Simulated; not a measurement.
# How many bands does the GW gap of CaSnO3 (R-3) need?, part 2 of 2

Wanted: a G0W0 gap for CaSnO3 (R-3) that is converged in bands and cutoff, or an estimate of the limit.

G0W0 on LDA, plane waves, PAW. Known limits of the many-body steps: not at the basis limit; no spin-orbit coupling; coarse k mesh.

So far. Step 4 (853 empty bands, screening to 200 eV): Against the run with 4×4×4 mesh, 396 empty bands, screening to 120 eV, the gap moves by +0.09 eV. Step 5 (Changing the k mesh: 2×2×2 mesh, 396 empty bands …): Against the run with 4×4×4 mesh, 396 empty bands, screening to 120 eV, the gap moves by +0.20 eV, while the start moved by +0.18 eV. A band edge is found at another k point on this mesh.

### 6. Changing the frequency model: 4×4×4 mesh, 853 empty bands, screening to 200 eV, plasmon pole

A plasmon pole stands in for the full frequency dependence of the screening; this run shows what that costs in accuracy. Bands and cutoff differ from the step before, so it is read against an earlier run that matches them.

input.yaml reads:

```yaml
crystal:
  lattice:
    - [2.7435189152, 1.5839713842, 5.0955018022]
    - [-2.7435189152, 1.5839713842, 5.0955018022]
    - [0.0, -3.1679427685, 5.0955018022]
  atoms:
    - { symbol: Ca, position: [0.633, 0.633, 0.633] }
    - { symbol: Ca, position: [0.367, 0.367, 0.367] }
    - { symbol: Sn, position: [0.8447, 0.8447, 0.8447] }
    - { symbol: Sn, position: [0.1553, 0.1553, 0.1553] }
    - { symbol: O, position: [0.8, 0.04, 0.447] }
    - { symbol: O, position: [0.04, 0.447, 0.8] }
    - { symbol: O, position: [0.447, 0.8, 0.04] }
    - { symbol: O, position: [0.2, 0.96, 0.553] }
    - { symbol: O, position: [0.96, 0.553, 0.2] }
    - { symbol: O, position: [0.553, 0.2, 0.96] }
kpoints:
  mp_grid: { grid: [4, 4, 4] }
hamiltonian:
  xc: lda
scf:
  occupations: { method: fixed }
gw:
  n_empty_bands: 853
  ecut_chi: 200.0
  qp_bands: [v3, c3]
  qp_kpoints: band_edges
  screening: { model: godby_needs }
```

Started as:

```console
$ dft run input.yaml --threads 3 --pin off --max-ram 64512MiB --backend cuda --events-out ev --progress --plain --runs-dir out --devices 1 --max-vram 24GiB  # rebuilt from the run's record
```

Numbers of over 12 decimals in the logs are rounded to 6 here.

Output:

```text
GPUs: using 1 of 1 available (devices: 1).
[...]
GPU FFT provider: cuFFT
GPU libraries: cuBLAS 13.8.2, cuFFT 12.4.0, cuSOLVER 12.3.4
Crystal: 10 atoms, lattice volume = 132.860 Å³
Basis set: ecut = 420 eV, 2579 PW (Γ)
Bands: 52, of which v1, the nominal top of the filled ones, is band 42 counted from 1 (41 counted from 0)
Symmetry: 6 space group operations
[...]
k-points: 14 of 64
[...]
1    41      7.1306   -25.8931     4.3328   -20.6620  0.7862     6.2279     6.2323  root
[...]
13    42      7.1512   -26.3075     4.3016   -21.1229  0.7860     6.2640     6.2681  root
    13    43     12.0188   -13.6685    -3.8319   -18.8346  0.8273    13.3586    13.3529  root
    13    44     13.7407   -10.6704    -3.9842   -15.8761  0.8318    14.9676    14.9622  root
    13    45     14.2604    -8.4317    -5.1831   -15.9282  0.8382    16.6005    16.5738  root
[key lines of the parts left out:]
SCF converged after 7 iterations
Free energy (F): -18643.899010 eV
Fermi energy:    7.351563 eV
```

Elapsed: 4.5 min, on 1 × NVIDIA H100 80GB HBM3 (shared by 3 runs) with 3 threads of AMD EPYC 7R13 (Zen 3), shared host; peak memory 7.7 GiB; 9.3 min of CPU time.

Numbers from this step:

| Quantity | Value |
| --- | --- |
| bands summed | 895 |
| plasmon-pole fit frequency | 29.53 eV |
| RPA ε∞ on this mesh (eigenvalues) | 3.399, 3.782, 3.782 |
| plane waves in the screening matrix | 851 |
| G0W0 gap on the mesh | 5.176 eV |
| k of the valence top | 0, 0.25, 0.25 |
| k of the conduction bottom | 0, 0, 0 |
| starting gap on the mesh | 3.268 eV |
| least direct G0W0 gap on the computed points | 5.497 eV |

Against the run with 4×4×4 mesh, 853 empty bands, screening to 200 eV, the gap moves by −0.008 eV.

### 7. Changing the files and raising the bands: 4×4×4 mesh, 1264 empty bands, screening to 260 eV, hard PAW files

Other atomic data (hard PAW) test the pseudisation: the cutoff goes from 420 to 930 eV and the valence electrons from 84 to 100, which opens shells that were frozen. Bands and screening cutoff change too, so the step is no clean test of the files.

Changes to input.yaml since step 6:

```diff
@@ -20,2 +20,3 @@
   xc: lda
+  pseudopotentials: { kind: paw, source: dft }
 scf:
@@ -23,6 +24,6 @@
 gw:
-  n_empty_bands: 853
-  ecut_chi: 200.0
+  n_empty_bands: 1264
+  ecut_chi: 260.0
   qp_bands: [v3, c3]
   qp_kpoints: band_edges
-  screening: { model: godby_needs }
+  screening: { model: contour_deformation }
```

Output:

```text
GPUs: using 1 of 1 available (devices: 1).
[...]
GPU FFT provider: cuFFT
GPU libraries: cuBLAS 13.8.2, cuFFT 12.4.0, cuSOLVER 12.3.4
Crystal: 10 atoms, lattice volume = 132.860 Å³
Basis set: ecut = 930 eV, 8575 PW (Γ)
Bands: 60, of which v1, the nominal top of the filled ones, is band 50 counted from 1 (49 counted from 0)
Symmetry: 6 space group operations
[...]
k-points: 14 of 64
[...]
1    49      8.0037   -25.8926     4.0985   -20.6625  0.7558     6.8542     6.8722  root
[...]
13    50      8.0241   -26.3061     4.0602   -21.1231  0.7568     6.8841     6.9013  root
    13    51     12.8956   -13.6684    -4.0647   -18.8404  0.8099    14.0122    14.0029  root
    13    52     14.6157   -10.6665    -4.1760   -15.8763  0.8122    15.6599    15.6494  root
    13    53     15.1373    -8.4223    -5.5993   -15.9131  0.8049    17.0810    17.0287  root
[key lines of the parts left out:]
SCF converged after 9 iterations
Free energy (F): -26045.913703 eV
Fermi energy:    8.224944 eV
```

The job ended after 4.1 min (1 × NVIDIA H100 80GB HBM3 (shared by 3 runs) with 3 threads; peak memory 8.1 GiB).

This step gave:

```yaml
bands_summed: 1314
rpa_eps_infinity_on_this_mesh_eigenvalues: 3.394, 3.776, 3.776
plane_waves_in_the_screening_matrix: 1255
g0w0_gap_on_the_mesh: 5.287 eV
k_of_the_valence_top: 0, 0.25, 0.25
k_of_the_conduction_bottom: 0, 0, 0
starting_gap_on_the_mesh: 3.271 eV
least_direct_g0w0_gap_on_the_computed_points: 5.587 eV
```

Against the run with 4×4×4 mesh, 853 empty bands, screening to 200 eV, the gap moves by +0.10 eV.

### 8. Side by side

Times are wall times on 1 × NVIDIA H100 80GB HBM3 (shared by 3 runs) with 3 threads of AMD EPYC 7R13 (Zen 3), shared host, good to a factor of about two.

```csv
mesh,files,frequency,bands summed,cutoff (eV),start (eV),G0W0 (eV),time,host memory (GiB)
4×4×4,default PAW,contour deformation,182,60,3.268,4.957,16 s,1.3
4×4×4,default PAW,contour deformation,438,120,3.268,5.091,23 s,1.8
4×4×4,default PAW,contour deformation,895,200,3.268,5.184,86 s,3.5
2×2×2,default PAW,contour deformation,438,120,3.448,5.291,5.2 s,1.3
4×4×4,default PAW,plasmon pole,895,200,3.268,5.176,4.5 min,7.7
4×4×4,hard PAW,contour deformation,1314,260,3.271,5.287,4.1 min,8.1
```

How the two edges are built up, in eV (the quasiparticle level is the starting level plus Σx plus Σc less Vxc):

```csv
run,edge,start,Σx,Σc,Vxc,Z,QP
182 bands,valence top,7.34,-26.34,4.80,-21.14,0.77,6.94
182 bands,conduction bottom,10.62,-11.43,-3.29,-16.00,0.84,11.90
438 bands,valence top,7.34,-26.34,4.49,-21.14,0.76,6.63
438 bands,conduction bottom,10.62,-11.43,-3.47,-16.00,0.83,11.72
895 bands,valence top,7.34,-26.34,4.24,-21.14,0.76,6.38
895 bands,conduction bottom,10.62,-11.43,-3.63,-16.00,0.83,11.56
```

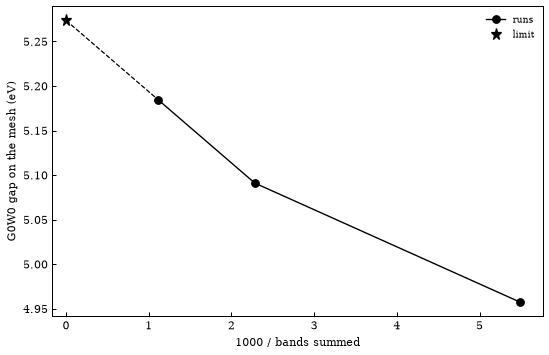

The gap against one over the number of bands; the dashed line carries the two highest rungs to the limit.

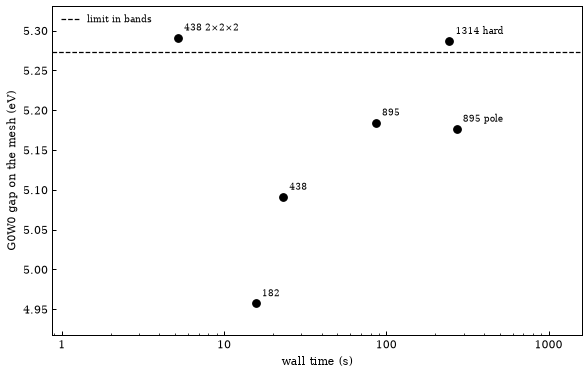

Result against wall time.

### 9. Summary of results

```
182 bands, 60 eV                    : 4.957 eV
438 bands, 120 eV                   : 5.091 eV
895 bands, 200 eV                   : 5.184 eV
estimated limit in bands and cutoff : 5.27 eV
mesh and start                      : 4×4×4, LDA
```

A line in one over the bands through the two highest rungs gives 5.27 eV, +0.09 eV from the top rung; the pair below gives 5.19 eV, so the estimate is still climbing. The rungs stand 0.32 eV (182 bands), 0.18 eV (438 bands) and 0.09 eV (895 bands) from it. From 182 to 895 bands the gap moves by +0.23 eV while the time grows 5.5-fold. Σc changes by −0.57 eV at the valence top and −0.34 eV at the conduction bottom, so the levels themselves move more than the gap between them. On the 2×2×2 mesh in place of 4×4×4 the gap differs by +0.20 eV, of which +0.18 eV is already in the start. The plasmon-pole model gives −0.01 eV against contour deformation, 0 % of the correction, and saved no time in this program. With hard PAW files and 1314 bands the gap is 5.29 eV; the line for the default PAW files gives 5.21 eV at that count, a difference of +0.07 eV that holds the line's own error too. The cheapest rung within 0.1 eV of this estimate is that with 895 bands (86 s). The many-body steps are scalar-relativistic: spin-orbit coupling is not in them.

[Paths, hosts, dates, memory and timing lines, banners, echoed tables and standing remarks are left out of the program output.]

[Logs are printed without paths, hosts, clocks, repeated set-up lines and the standing remarks that a program may print on its own settings, such as how far it seeks lower states.]

[Runs of the session that timed out or met a known fault of the program may be left out.]

[Cells called generated may have been cut or substituted from an entry of the Crystallography Open Database or the Materials Project.]

[Hosts, paths, dates, database ids (printed as entryN), source tags and the programs' standing remarks are cut or masked in the printed files.]
